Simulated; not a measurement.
# LaLuCl2O2: geometry relaxation (part 1 of 2)

The run: geometry relaxation of LaLuCl2O2 (P4mm, 6 atoms in the cell). Method and program: DFT PBE, scalar-relativistic, plane waves, PAW, no spin polarisation.

The structure derives from a Materials Project entry. It belongs to a series of runs on one base structure; here: Gd -> Lu on all its sites, cell and atoms relaxed. Figures and captions count atoms from 1; the log counts them from 0 in places.

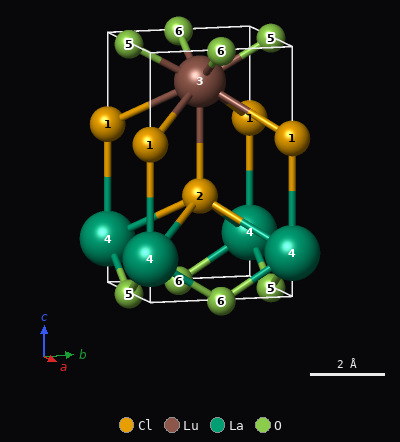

Figure 1. The input geometry (ball-and-stick view of the cell of the calculation, seen slightly off an axis; atoms are numbered from 1 in the order of the input). An atom can appear more than once, as a periodic image.

**Input**
```yaml
crystal:
  lattice:
    - [4.0209820949, 0.0, 0.0]
    - [0.0, 4.0209820949, 0.0]
    - [0.0, 0.0, 6.8458799468]
  atoms:
    - { symbol: Cl, position: [0.0, 0.0, 0.6324948001] }
    - { symbol: Cl, position: [0.5, 0.5, 0.3740031524] }
    - { symbol: Lu, position: [0.5, 0.5, 0.8317419355] }
    - { symbol: La, position: [0.0, 0.0, 0.1740037959] }
    - { symbol: O, position: [0.5, 0.0, 0.993177658] }
    - { symbol: O, position: [0.0, 0.5, 0.993177658] }
basis:
  ecutwfc: 420
kpoints:
  mp_grid: { grid: [6, 6, 4] }
hamiltonian:
  xc: pbe
scf:
  occupations: { method: gaussian, width: 0.1 }
output:
  forces: true
  stress: true
  eigenvalues: true
relax:
  adjacent_minimum: "off"
  f_tol: 0.05
  max_steps: 50
  cell: { stress_tol: 0.5 }
```

Hardware: 8 threads of Arm Neoverse V2, 24 GiB of memory available, shared host.

Run as:
```bash
dft run input.yaml --threads 8 --pin off --max-ram 14336MiB --backend cpu --events-out ev --progress --plain --runs-dir out
```

**What the program printed**
```
Engine: dft, aarch64-unknown-linux-gnu
Pseudopotentials: kind: paw
Pseudopotential: Cl, paw, valence charge 7, recommended cutoff 420 eV (normal), Cl.paw
Pseudopotential: Lu, paw, valence charge 25, recommended cutoff 420 eV (normal), Lu.paw
Pseudopotential: La, paw, valence charge 11, recommended cutoff 420 eV (normal), La.paw
Pseudopotential: O, paw, valence charge 6, recommended cutoff 420 eV (normal), O.paw
Functional definition: PBE
  parameter kappa = 0.804
  parameter beta = 0.06672455060314922
  exchange = pbe_x(kappa = kappa, mu = beta*pi^2/3)
  correlation = pbe_c(beta = beta)
Crystal: 6 atoms, lattice volume = 110.686 Å³
Basis set: ecut = 420 eV, 2159 PW (Γ), exchange–correlation on 54×54×96 points (8 copies of the dense FFT grid, shifted against one another)
Bands: 38, of which v1, the nominal top of the filled ones, is band 31 counted from 1 (30 counted from 0)
Symmetry: 8 space group operations
Space group: P4mm (ITA 99), of the structure as read, at distance tolerance 4.8e-5 Å
k-points: 30 of 144 (time reversal used)
Non-local potential: Cl, projectors of the file, l = 0: 2, l = 1: 2, l = 2: 2
Non-local potential: Lu, projectors of the file, l = 0: 3, l = 1: 2, l = 2: 2, l = 3: 3
Non-local potential: La, projectors of the file, l = 0: 3, l = 1: 2, l = 2: 2, l = 3: 3
Non-local potential: O, projectors of the file, l = 0: 2, l = 1: 2, l = 2: 1
PAW form: soft (Blöchl's): semilocal exchange-correlation on the pseudo side does not see the compensation charge
PAW one-centre angular grid: Cl, 110 points (default); XC on 64 Gauss nodes
PAW one-centre angular grid: Lu, 590 points (default); XC on 64 Gauss nodes
PAW one-centre angular grid: La, 590 points (default); XC on 64 Gauss nodes
PAW one-centre angular grid: O, 110 points (default); XC on 64 Gauss nodes
Initial density: superposition of atomic densities (neutral atoms: chi_scale 0, normalization atom), corrected by the library's trained network
Initial wavefunctions: pseudopotential atomic-orbital guess
Functional: x = pbe(κ = 0.804, μ = 0.2195149727645171), c = pbe(β = 0.06672455060314922)
SCF iter   1: F=—  HF=-24289.484325 eV  |F-HF|=—  |Δ(HF+E_count)|=         —  Δρ=2.51e-3  dr2=2.03e-3  ethr=1.77e-3  ⟨swp⟩=6.8  Hψ=5458  notcnv=0
preconditioner: auto → Resta (q_TF=auto, 2.477 Å⁻¹)  ε∞=5.6  [insulator: Δε(μ)=4.229 eV  Ē_g=12.560 eV  σ=0.100 eV  W_gap=1.00  n_scr=36 (ndim 8)  ℏωp=26.9 eV  f_vac=0.005  D(μ)=0.00/eV (n_scr^D=0)  ε∞_Penn≈5.6]
SCF iter   2: F=—  HF=-24289.483598 eV  |F-HF|=—  |Δ(HF+E_count)|=   7.27e-4  Δρ=1.31e-3  dr2=4.89e-4  ethr=3.27e-6  ⟨swp⟩=3.3  Hψ=3057  notcnv=0  defer=4
SCF iter   3: F=—  HF=-24289.484017 eV  |F-HF|=—  |Δ(HF+E_count)|=   4.19e-4  Δρ=4.64e-4  dr2=9.72e-5  ethr=7.89e-7  ⟨swp⟩=2.2  Hψ=2080  notcnv=0  defer=4
SCF iter   4: F=—  HF=-24289.484001 eV  |F-HF|=—  |Δ(HF+E_count)|=   1.61e-5  Δρ=1.64e-4  dr2=1.56e-5  ethr=1.57e-7  ⟨swp⟩=3.0  Hψ=2319  notcnv=0  defer=4
SCF iter   5: F=—  HF=-24289.484046 eV  |F-HF|=—  |Δ(HF+E_count)|=   4.54e-5  Δρ=6.62e-5  dr2=3.43e-6  ethr=2.51e-8  ⟨swp⟩=2.2  Hψ=2025  notcnv=0  defer=4
SCF iter   6: F=—  HF=-24289.484050 eV  |F-HF|=—  |Δ(HF+E_count)|=   4.04e-6  Δρ=3.38e-5  dr2=1.34e-6  ethr=5.54e-9  ⟨swp⟩=2.0  Hψ=1967  notcnv=0  defer=4
SCF iter   7: F=—  HF=-24289.484050 eV  |F-HF|=—  |Δ(HF+E_count)|=   8.56e-8  Δρ=1.03e-5  dr2=1.27e-7  ethr=2.16e-9  ⟨swp⟩=2.0  Hψ=1909  notcnv=0  defer=4
SCF iter   8: F=-24289.484051 eV  HF=-24289.484051 eV  |F-HF|=4.71e-9  |Δ(HF+E_count)|=   5.50e-8  Δρ=2.70e-6  dr2=1.23e-8  ethr=1.61e-10  ⟨swp⟩=11.9  Hψ=6945  notcnv=0
SCF 1 converged in 8 iterations: F = -24289.484051 eV  dr2 = 1.23e-8
  greatest PAW one-centre occupation: 0.997 electrons in one spin orbital (limit 2), on the Lu atom at site 2 (counted from 0), in its partial waves of l = 0
relax step   1: F+E_penalty+E_count = -24289.48405052 eV  Δ(F+E_penalty+E_count) = +0.000e0 eV  max|allowed force component| = 9.225e-1 eV/Å  Δτ_max = 0.0000 Å  P = -1.656 GPa  Ω = 110.686 Å³  (8 SCF iters, dr2 threshold 1.00e-7 eV, accepted)
Crystal: 6 atoms, lattice volume = 109.181 Å³
Basis set: ecut = 420 eV, 2135 PW (Γ), exchange–correlation on 54×54×96 points (8 copies of the dense FFT grid, shifted against one another)
Initial density: handed on by an earlier stage of this run
Initial wavefunctions: those handed on with the density
iter 1 solved again at ethr=1.68e-4 eV; its pass at ethr=3.10e-3 eV (dr2=1.04e-1 eV) is discarded
SCF iter   1: F=—  HF=-24289.536425 eV  |F-HF|=—  |Δ(HF+E_count)|=         —  Δρ=9.37e-3  dr2=1.04e-1  ethr=1.68e-4  ⟨swp⟩=2.0  Hψ=6865  notcnv=0
preconditioner: auto → Resta (q_TF=auto, 2.483 Å⁻¹)  ε∞=5.8  [insulator: Δε(μ)=4.207 eV  Ē_g=12.392 eV  σ=0.100 eV  W_gap=1.00  n_scr=36 (ndim 8)  ℏωp=27.1 eV  f_vac=0.006  D(μ)=0.00/eV (n_scr^D=0)  ε∞_Penn≈5.8]
SCF iter   2: F=—  HF=-24289.511721 eV  |F-HF|=—  |Δ(HF+E_count)|=   2.47e-2  Δρ=3.50e-3  dr2=1.24e-2  ethr=1.67e-4  ⟨swp⟩=3.1  Hψ=2347  notcnv=0
SCF iter   3: F=—  HF=-24289.508312 eV  |F-HF|=—  |Δ(HF+E_count)|=   3.41e-3  Δρ=1.73e-3  dr2=2.95e-3  ethr=2.01e-5  ⟨swp⟩=2.6  Hψ=2222  notcnv=0  defer=1
SCF iter   4: F=—  HF=-24289.507984 eV  |F-HF|=—  |Δ(HF+E_count)|=   3.27e-4  Δρ=9.61e-4  dr2=5.59e-4  ethr=4.75e-6  ⟨swp⟩=2.0  Hψ=2011  notcnv=0  defer=1
SCF iter   5: F=—  HF=-24289.507981 eV  |F-HF|=—  |Δ(HF+E_count)|=   3.16e-6  Δρ=2.93e-4  dr2=7.50e-5  ethr=9.02e-7  ⟨swp⟩=2.1  Hψ=2128  notcnv=0  defer=1
SCF iter   6: F=—  HF=-24289.507952 eV  |F-HF|=—  |Δ(HF+E_count)|=   2.97e-5  Δρ=6.74e-5  dr2=1.09e-5  ethr=1.21e-7  ⟨swp⟩=3.0  Hψ=2699  notcnv=0  defer=1
SCF iter   7: F=—  HF=-24289.507945 eV  |F-HF|=—  |Δ(HF+E_count)|=   6.47e-6  Δρ=3.79e-5  dr2=2.51e-6  ethr=1.76e-8  ⟨swp⟩=2.4  Hψ=2235  notcnv=0  defer=1
SCF iter   8: F=-24289.507945 eV  HF=-24289.507945 eV  |F-HF|=1.98e-7  |Δ(HF+E_count)|=   7.03e-8  Δρ=1.76e-5  dr2=5.04e-7  ethr=9.68e-10  ⟨swp⟩=10.6  Hψ=7387  notcnv=0
SCF 2 converged in 8 iterations: F = -24289.507945 eV  dr2 = 5.04e-7
  greatest PAW one-centre occupation: 0.998 electrons in one spin orbital (limit 2), on the Lu atom at site 2 (counted from 0), in its partial waves of l = 0
relax step   2: F+E_penalty+E_count = -24289.50794487 eV  Δ(F+E_penalty+E_count) = -2.389e-2 eV  max|allowed force component| = 4.793e-1 eV/Å  Δτ_max = 0.0822 Å  P = +0.369 GPa  Ω = 109.181 Å³  energy of the carried Pulay correction = +2.180e-3 eV  (8 SCF iters, dr2 threshold 6.00e-7 eV, accepted)
Crystal: 6 atoms, lattice volume = 109.158 Å³
iter 1 solved again at ethr=2.18e-5 eV; its pass at ethr=3.10e-3 eV (dr2=1.35e-2 eV) is discarded
SCF iter   1: F=—  HF=-24289.546620 eV  |F-HF|=—  |Δ(HF+E_count)|=         —  Δρ=3.66e-3  dr2=1.36e-2  ethr=2.18e-5  ⟨swp⟩=2.1  Hψ=6038  notcnv=0
preconditioner: auto → Resta (q_TF=auto, 2.483 Å⁻¹)  ε∞=5.8  [insulator: Δε(μ)=4.092 eV  Ē_g=12.338 eV  σ=0.100 eV  W_gap=1.00  n_scr=36 (ndim 8)  ℏωp=27.1 eV  f_vac=0.005  D(μ)=0.00/eV (n_scr^D=0)  ε∞_Penn≈5.8]
SCF iter   2: F=—  HF=-24289.543745 eV  |F-HF|=—  |Δ(HF+E_count)|=   2.88e-3  Δρ=1.49e-3  dr2=1.90e-3  ethr=2.18e-5  ⟨swp⟩=2.1  Hψ=2024  notcnv=0
SCF iter   3: F=—  HF=-24289.543391 eV  |F-HF|=—  |Δ(HF+E_count)|=   3.54e-4  Δρ=7.14e-4  dr2=4.67e-4  ethr=3.07e-6  ⟨swp⟩=2.0  Hψ=2018  notcnv=0
SCF iter   4: F=—  HF=-24289.543423 eV  |F-HF|=—  |Δ(HF+E_count)|=   3.21e-5  Δρ=3.41e-4  dr2=8.31e-5  ethr=7.53e-7  ⟨swp⟩=2.0  Hψ=1967  notcnv=0
SCF iter   5: F=—  HF=-24289.543426 eV  |F-HF|=—  |Δ(HF+E_count)|=   2.93e-6  Δρ=1.06e-4  dr2=9.10e-6  ethr=1.34e-7  ⟨swp⟩=2.3  Hψ=2138  notcnv=0
SCF iter   6: F=—  HF=-24289.543419 eV  |F-HF|=—  |Δ(HF+E_count)|=   7.27e-6  Δρ=3.48e-5  dr2=1.30e-6  ethr=1.47e-8  ⟨swp⟩=3.0  Hψ=2441  notcnv=0
SCF iter   7: F=-24289.543419 eV  HF=-24289.543419 eV  |F-HF|=7.65e-8  |Δ(HF+E_count)|=   3.87e-7  Δρ=1.54e-5  dr2=2.06e-7  ethr=9.68e-10  ⟨swp⟩=9.8  Hψ=7428  notcnv=0
SCF 3 converged in 7 iterations: F = -24289.543419 eV  dr2 = 2.06e-7
relax step   3: F+E_penalty+E_count = -24289.54341914 eV  Δ(F+E_penalty+E_count) = -3.547e-2 eV  max|allowed force component| = 1.113e-1 eV/Å  Δτ_max = 0.0454 Å  P = -0.090 GPa  Ω = 109.158 Å³  energy of the carried Pulay correction = +2.214e-3 eV  (7 SCF iters, dr2 threshold 6.00e-7 eV, accepted)
Crystal: 6 atoms, lattice volume = 109.161 Å³
iter 1 solved again at ethr=2.05e-6 eV; its pass at ethr=3.10e-3 eV (dr2=1.27e-3 eV) is discarded
SCF iter   1: F=—  HF=-24289.545681 eV  |F-HF|=—  |Δ(HF+E_count)|=         —  Δρ=1.07e-3  dr2=1.16e-3  ethr=2.05e-6  ⟨swp⟩=2.5  Hψ=5982  notcnv=0
preconditioner: auto → Resta (q_TF=auto, 2.483 Å⁻¹)  ε∞=5.8  [insulator: Δε(μ)=4.134 eV  Ē_g=12.394 eV  σ=0.100 eV  W_gap=1.00  n_scr=36 (ndim 8)  ℏωp=27.1 eV  f_vac=0.005  D(μ)=0.00/eV (n_scr^D=0)  ε∞_Penn≈5.8]
SCF iter   2: F=—  HF=-24289.545373 eV  |F-HF|=—  |Δ(HF+E_count)|=   3.09e-4  Δρ=4.53e-4  dr2=1.79e-4  ethr=1.87e-6  ⟨swp⟩=2.0  Hψ=1694  notcnv=0
SCF iter   3: F=—  HF=-24289.545400 eV  |F-HF|=—  |Δ(HF+E_count)|=   2.72e-5  Δρ=2.05e-4  dr2=2.40e-5  ethr=2.88e-7  ⟨swp⟩=3.2  Hψ=2239  notcnv=0
SCF iter   4: F=—  HF=-24289.545405 eV  |F-HF|=—  |Δ(HF+E_count)|=   4.94e-6  Δρ=1.22e-4  dr2=8.36e-6  ethr=3.87e-8  ⟨swp⟩=3.0  Hψ=2447  notcnv=0
SCF iter   5: F=—  HF=-24289.545398 eV  |F-HF|=—  |Δ(HF+E_count)|=   6.35e-6  Δρ=2.75e-5  dr2=7.28e-7  ethr=1.35e-8  ⟨swp⟩=3.1  Hψ=2441  notcnv=0
SCF iter   6: F=-24289.545398 eV  HF=-24289.545398 eV  |F-HF|=2.50e-8  |Δ(HF+E_count)|=   1.69e-8  Δρ=1.22e-5  dr2=1.63e-7  ethr=9.68e-10  ⟨swp⟩=9.0  Hψ=6909  notcnv=0
SCF 4 converged in 6 iterations: F = -24289.545398 eV  dr2 = 1.63e-7
relax step   4: F+E_penalty+E_count = -24289.54539838 eV  Δ(F+E_penalty+E_count) = -1.979e-3 eV  max|allowed force component| = 9.251e-2 eV/Å  Δτ_max = 0.0121 Å  P = -0.032 GPa  Ω = 109.161 Å³  energy of the carried Pulay correction = +2.211e-3 eV  (6 SCF iters, dr2 threshold 6.00e-7 eV, accepted)
Crystal: 6 atoms, lattice volume = 109.614 Å³
Basis set: ecut = 420 eV, 2151 PW (Γ), exchange–correlation on 54×54×96 points (8 copies of the dense FFT grid, shifted against one another)
iter 1 solved again at ethr=2.61e-5 eV; its pass at ethr=3.10e-3 eV (dr2=1.62e-2 eV) is discarded
SCF iter   1: F=—  HF=-24289.551265 eV  |F-HF|=—  |Δ(HF+E_count)|=         —  Δρ=3.77e-3  dr2=1.44e-2  ethr=2.61e-5  ⟨swp⟩=2.0  Hψ=6153  notcnv=0
preconditioner: auto → Resta (q_TF=auto, 2.481 Å⁻¹)  ε∞=5.8  [insulator: Δε(μ)=4.129 eV  Ē_g=12.381 eV  σ=0.100 eV  W_gap=1.00  n_scr=36 (ndim 8)  ℏωp=27.0 eV  f_vac=0.006  D(μ)=0.00/eV (n_scr^D=0)  ε∞_Penn≈5.8]
SCF iter   2: F=—  HF=-24289.547392 eV  |F-HF|=—  |Δ(HF+E_count)|=   3.87e-3  Δρ=1.52e-3  dr2=1.92e-3  ethr=2.33e-5  ⟨swp⟩=2.2  Hψ=1825  notcnv=0
SCF iter   3: F=—  HF=-24289.546907 eV  |F-HF|=—  |Δ(HF+E_count)|=   4.85e-4  Δρ=7.24e-4  dr2=2.33e-4  ethr=3.10e-6  ⟨swp⟩=3.0  Hψ=2036  notcnv=0
SCF iter   4: F=—  HF=-24289.547080 eV  |F-HF|=—  |Δ(HF+E_count)|=   1.73e-4  Δρ=3.73e-4  dr2=1.11e-4  ethr=3.75e-7  ⟨swp⟩=3.0  Hψ=2760  notcnv=0
SCF iter   5: F=—  HF=-24289.547028 eV  |F-HF|=—  |Δ(HF+E_count)|=   5.19e-5  Δρ=8.12e-5  dr2=5.88e-6  ethr=1.79e-7  ⟨swp⟩=3.0  Hψ=2408  notcnv=0
SCF iter   6: F=—  HF=-24289.547021 eV  |F-HF|=—  |Δ(HF+E_count)|=   7.52e-6  Δρ=5.14e-5  dr2=2.69e-6  ethr=9.48e-9  ⟨swp⟩=3.0  Hψ=2673  notcnv=0
SCF iter   7: F=—  HF=-24289.547022 eV  |F-HF|=—  |Δ(HF+E_count)|=   7.67e-7  Δρ=2.82e-5  dr2=8.36e-7  ethr=4.33e-9  ⟨swp⟩=2.0  Hψ=2012  notcnv=0
SCF iter   8: F=-24289.547022 eV  HF=-24289.547022 eV  |F-HF|=1.58e-8  |Δ(HF+E_count)|=   2.61e-7  Δρ=5.77e-6  dr2=3.25e-8  ethr=8.63e-10  ⟨swp⟩=9.3  Hψ=7236  notcnv=0
SCF 5 converged in 8 iterations: F = -24289.547022 eV  dr2 = 3.25e-8
relax step   5: F+E_penalty+E_count = -24289.54702187 eV  Δ(F+E_penalty+E_count) = -1.623e-3 eV  max|allowed force component| = 3.566e-2 eV/Å  Δτ_max = 0.0328 Å  P = +0.045 GPa  Ω = 109.614 Å³  energy of the carried Pulay correction = +1.550e-3 eV  (8 SCF iters, dr2 threshold 5.35e-7 eV, accepted)
Initial wavefunctions: pseudopotential atomic-orbital guess (no wavefunctions were taken with the density)
iter 1 solved again at ethr=5.89e-7 eV; its pass at ethr=3.10e-3 eV (dr2=3.65e-4 eV) is discarded
SCF iter   1: F=—  HF=-24289.545434 eV  |F-HF|=—  |Δ(HF+E_count)|=         —  Δρ=6.17e-5  dr2=6.59e-7  ethr=5.89e-7  ⟨swp⟩=3.9  Hψ=9593  notcnv=0
eigensolver tolerance schedule: the retry pair's looser diagonalisation over-reported the residual by 553.56 of it (diagonalisation noise at 0.12 of the residual, at the tolerance the schedule requests for it); recorded, not acted on — ethr = c·dr2/N_el stays at c = 1.0e-1
preconditioner: auto → Resta (q_TF=auto, 2.481 Å⁻¹)  ε∞=5.8  [insulator: Δε(μ)=4.119 eV  Ē_g=12.363 eV  σ=0.100 eV  W_gap=1.00  n_scr=36 (ndim 8)  ℏωp=27.0 eV  f_vac=0.005  D(μ)=0.00/eV (n_scr^D=0)  ε∞_Penn≈5.8]
SCF iter   2: F=—  HF=-24289.545504 eV  |F-HF|=—  |Δ(HF+E_count)|=   6.99e-5  Δρ=3.11e-5  dr2=2.63e-7  ethr=1.06e-9  ⟨swp⟩=3.3  Hψ=2870  notcnv=0
SCF iter   3: F=—  HF=-24289.545504 eV  |F-HF|=—  |Δ(HF+E_count)|=   4.65e-7  Δρ=1.48e-5  dr2=3.70e-8  ethr=4.24e-10  ⟨swp⟩=2.0  Hψ=1905  notcnv=0
SCF iter   4: F=-24289.545504 eV  HF=-24289.545504 eV  |F-HF|=7.28e-11  |Δ(HF+E_count)|=   1.42e-7  Δρ=1.23e-6  dr2=2.02e-9  ethr=9.68e-12  ⟨swp⟩=6.9  Hψ=7273  notcnv=0
SCF 6 converged in 4 iterations: F = -24289.545504 eV  dr2 = 2.02e-9
relax step   6: F+E_penalty+E_count = -24289.54550418 eV  Δ(F+E_penalty+E_count) = +1.518e-3 eV  max|allowed force component| = 3.590e-2 eV/Å  Δτ_max = 0.0000 Å  P = +0.031 GPa  Ω = 109.614 Å³  stress off target by 2.11e-1 GPa  SCF on the basis re-selected at this cell (its energy is not comparable with the rows above)  (4 SCF iters)
```

Timing: the PBE cell relaxation behind this (6 atoms in its input) took 13 s on 8 threads of Arm Neoverse V2. The machine was shared, and the program was a development build.
